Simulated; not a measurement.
# ZnCl2 (model structure): convergence and level of theory in optics, part 2 of 2

Aim: to see which settings the spectrum of ZnCl2 (model structure) depends on, and what each costs. The cell was made here by substitution or stacking, whether or not such a phase is known.

DFT, PBE, plane-wave PAW, default files, scalar-relativistic, independent-particle optical response without local fields.

So far. Step 5 (Line width, 0.2 eV): The static polarisability stays at 1.06 Å, the least direct gap stays at 4.25 eV, the onset stays at 4.25 eV and the strongest peak stays at 10.7 eV, at about the same cost. Step 7 (Coarser mesh, 6×6×1): The static polarisability stays at 1.06 Å, the least direct gap stays at 4.25 eV, the onset stays at 4.25 eV and the strongest peak stays at 10.7 eV, in 39 % of the base run's time.

## (8) Functional PBEsol

Another local or semilocal functional on the same cell shows how much of the result is the choice of functional.

This step: DFT, PBEsol, plane-wave PAW, default files, scalar-relativistic, independent-particle optical response without local fields.

Input file input.yaml:

```yaml
crystal:
  lattice:
    - [3.7311383415, 0.0, 0.0]
    - [0.0, 3.7311383415, 0.0]
    - [0.0, 0.0, 17.71]
  atoms:
    - { symbol: Zn, position: [0.0, 0.0, 0.5] }
    - { symbol: Cl, position: [0.5, 0.0, 0.4235775731] }
    - { symbol: Cl, position: [0.0, 0.5, 0.5764224269] }
kpoints:
  mp_grid: { grid: [7, 7, 1] }
scf:
  occupations: { method: fixed }
hamiltonian:
  xc: pbesol
  pseudopotentials: { kind: paw }
output:
  optics:
    e_range: [0, 20]
    de: 0.05
    sigma: 0.15
    nscf_kmesh: { grid: [14, 14, 1] }
    bands: { spectra_wanted_up_to: 20 }
```

Started as:

```console
$ dft run input.yaml --threads 4 --pin off --max-ram 8192MiB --backend cpu --events-out ev --progress --plain --runs-dir out
```

Numbers of over 12 decimals in the logs are rounded to 6 here.

What it wrote:

```text
[...]
Crystal: 3 atoms, lattice volume = 246.548 Å³
Basis set: ecut = 420 eV, 4819 PW (Γ)
Bands: 17, of which v1, the nominal top of the filled ones, is band 13 counted from 1 (12 counted from 0)
[...]
k-points: 10 of 49
[...]
SCF 1 converged in 9 iterations: F = -5405.842195 eV  dr2 = 4.17e-12
[...]
SCF converged after 9 iterations
Free energy (F): -5405.842195 eV
[...]
Fermi energy:    -5.006137 eV
[...]
(head of the table of spectra)
# eps_inf(xx yy zz) = 1.768229 1.768229 1.724669
# eps_inf_bands = all
# eps_inf_summed_bands(xx yy zz) = 1.754096 1.754096 1.710696
# eps_inf_completed(xx yy zz) = 1.768229 1.768229 1.724669
# k_sum = mesh_cells
# eps2_relative_error = 0.0005
# eps_inf_relative_error = 0.0044
# f_sum_n_eff(xx yy zz) = 14.418695 14.418695 14.464573 of n_electrons = 26.000000
# f_sum_n_eff_momentum_only(xx yy zz) = 18.370731 18.370731 18.457821
# n_bands = 78
# n_bands_set_by = photon_energy
# valid_up_to_ev = 26.521450
# evaluated_top_ev = 44.150000
# all_electron_strengths = true
# band_completion = completed
# lanczos_steps = 6
# wanted_up_to_ev = 20.000000
# change_inside_cells = 0.0002 (estimated)
```

The job ended after 15 s (4 threads of Intel Xeon 6975P-C (Granite Rapids), shared host; peak memory 1.1 GiB).

This step gave:

```
static polarisability along x                         : 1.083 Å
onset (0.5 % absorbance, or the direct gap if higher) : 4.175 eV
strongest absorbance peak                             : 10.57 eV
peak absorbance                                       : 15.56 %
least direct gap on the mesh                          : 4.175 eV
spectra valid up to                                   : 26.52 eV
program's estimate of the k-sum error in Im epsilon   : 0.05 %
electrons in the f-sum                                : 14.42
```

The absorbance of the free sheet has structure finer than the step of the table below, so its rows give means over 1 eV, whole bins alone (the curve runs from 0 to 20 eV). Peaks (eV: height): base run 6.1: 8.44, 8.5: 11.9, 9.6: 11.6, 10.7: 15.6, 13.2: 8.41; functional PBEsol 6.0: 8.62, 8.4: 12.1, 9.5: 11.2, 10.6: 15.5, 12.8: 8.31.

The runs together. The absorbance of the free sheet by photon energy; means over each step:

```csv
photon energy (eV),base run (%),functional PBEsol (%)
3,0,0
4,0.350,0.461
5,1.50,1.53
6,4.84,5.03
7,3.72,3.88
8,8.61,9.29
9,8.82,9.03
10,10.4,10.7
11,12.9,12.3
12,6.94,6.70
13,7.65,7.60
14,5.32,5.10
15,4.17,4.09
16,3.84,3.73
17,3.83,3.76
18,3.75,3.69
19,3.18,3.14
```

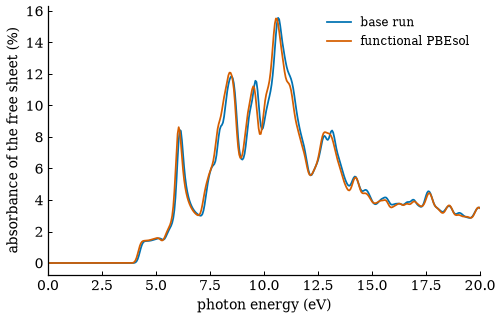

Absorbance of the free sheet, plotted against photon energy.

The static polarisability goes from 1.06 to 1.08 Å, the least direct gap goes from 4.25 to 4.17 eV, the onset goes from 4.25 to 4.17 eV and the strongest peak goes from 10.7 to 10.6 eV, at about the same cost.

## (9) Cost and result

Missteps, static runs and runs along another axis are left out of this table.

Times are for 4 threads of Intel Xeon 6975P-C (Granite Rapids), shared host. The series side by side:

```csv
no.,run,static polarisability along x (Å),"onset (0.5 % absorbance, or the direct gap if higher) (eV)",strongest absorbance peak (eV),time,memory (GiB)
1,spectrum,1.058,4.251,10.66,15 s,1.1
2,spin-orbit coupling,1.058,4.220,10.67,1.7 min,2.4
3,"line width, 0.2 eV",1.058,4.251,10.68,15 s,1.1
4,"coarser mesh, 6×6×1",1.058,4.251,10.66,6 s,0.92
5,functional PBEsol,1.083,4.175,10.57,15 s,1.1
```

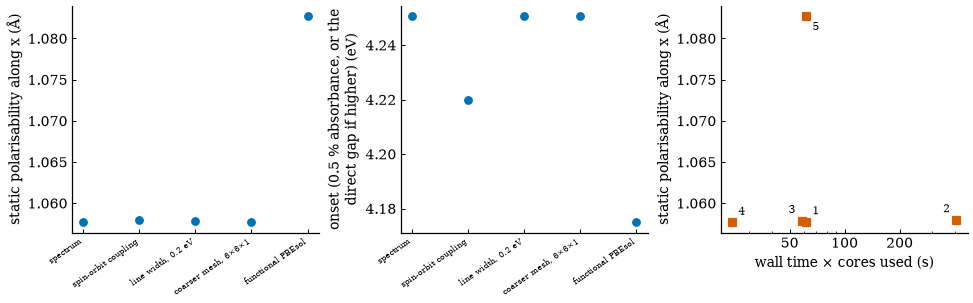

The series as plots; the last panel sets the first result against cost, with the runs numbered as in the table.

## (10) Summary of results

```
static polarisability along x                         : 1.06 Å
onset (0.5 % absorbance, or the direct gap if higher) : 4.25 eV
strongest absorbance peak                             : 10.7 eV
peak absorbance                                       : 15.6 %
```

**Reading.** The static polarisability, missteps apart, moves most in “functional PBEsol” (+2 %). It changes by under 1 % in “spin-orbit coupling”, “line width, 0.2 eV” and “coarser mesh, 6×6×1”. In the base run the highest peak of the absorbance is 15.6 % of normally incident light, at 10.66 eV (E ∥ x, up to 20 eV). Across the runs of step 9 the static polarisability along x runs from 1.06 Å (coarser mesh, 6×6×1) to 1.08 Å (functional PBEsol), while the wall time spans a factor of 17. Excitons and phonon-assisted transitions are missing, and so are local fields; PBE gaps are as a rule too small, which pulls the onset down and the polarisability up. In the base run ε includes the program's bounded estimate of what the bands above those summed add. In the base run the cell is 17.7 Å high, and the in-plane polarisability is (ε − 1) times that height over 4π; a run in another cell uses its own height.

[Logs are printed without paths, hosts, clocks, repeated set-up lines and the standing remarks that a program may print on its own settings, such as how far it seeks lower states.]

[Hosts, paths, dates, database ids (printed as entryN), source tags and the programs' standing remarks are cut or masked in the printed files.]
